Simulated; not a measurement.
# Valence photoemission of 1T-VS₂ trilayer: which shell makes which peak

1T-VS₂ trilayer; a = 3.054 Å in the plane. Computed with LDA (a plane-wave cutoff of 420 eV and 18 × 18 × 1 k-points). Each shell's density of states is weighted with its atomic cross section and its angular factor (unpolarised light, analyser at 45°) and broadened (Gaussian of 0.1 eV, Lorentzian of 0.1 eV). Atoms further below the surface count less.

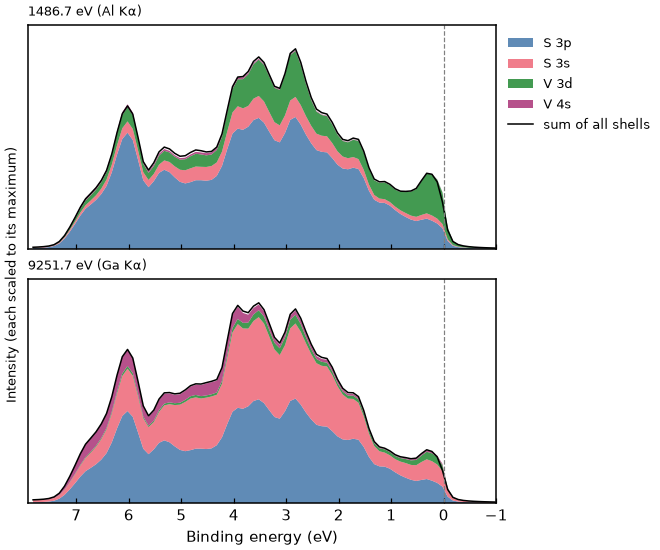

At 1486.7 eV the plotted intensity is mostly S 3p (70 %) with V 3d (18 %) and S 3s (10 %). At 9251.7 eV the plotted intensity is a mix of S 3p (53 %) and S 3s (37 %). The share of S 3s grows the most on going to the higher photon energy. Between 1486.7 and 9251.7 eV the cross section per electron falls by a factor of 510 for S 3p and of 97 for S 3s. Another strong line lies outside the plot: S 3s at 12.5 eV.

Kohn–Sham levels stand in for ionisation energies here, which is an approximation.

Cost of the run (SCF, states at listed k-points, fields at the nuclei and DOS, LDA, spin-polarised, VS2, 9 atoms, k-mesh 18×18×1, cutoff 420 eV): 31 s of wall time on 4 threads of Arm Neoverse V2, shared host.
